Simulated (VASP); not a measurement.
# HoB₂C₂: which moments are parallel?

HoB₂C₂ (space group P4/mbm, No. 127). Collinear spins, PBE+U in VASP. Red arrows stand for moments up, blue ones for moments down; the arrows' direction in space is only a way to draw them. Other atoms are drawn small. Thin lines mark a cell that repeats in the calculation.

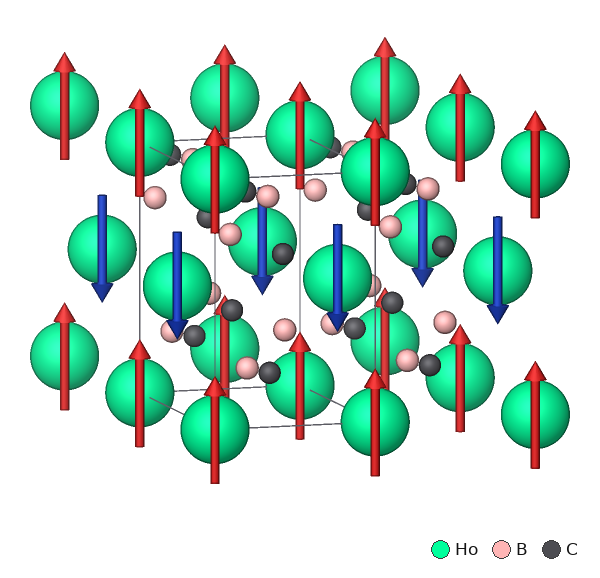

The Ho atoms carry 3.38 μB each, as VASP attributes them to the atoms. Counted once each, as many moments point up as down, so the order is antiferromagnetic; the picture shows some atoms more than once. Seen from any one Ho atom, both Ho at 3.54 Å are parallel; all four Ho at 3.78 Å are antiparallel; all eight Ho at 5.17 Å are antiparallel. Whether this order is the lowest in energy takes runs of other orders to tell.

Cost of the run (VASP, SCF, PBE+U, spin-polarised, HoB2C2, 10 atoms, k-mesh 8×8×12, cutoff 480 eV): 8.8 min of wall time on 4 MPI ranks of Intel Xeon 6975P-C (Granite Rapids), shared host.
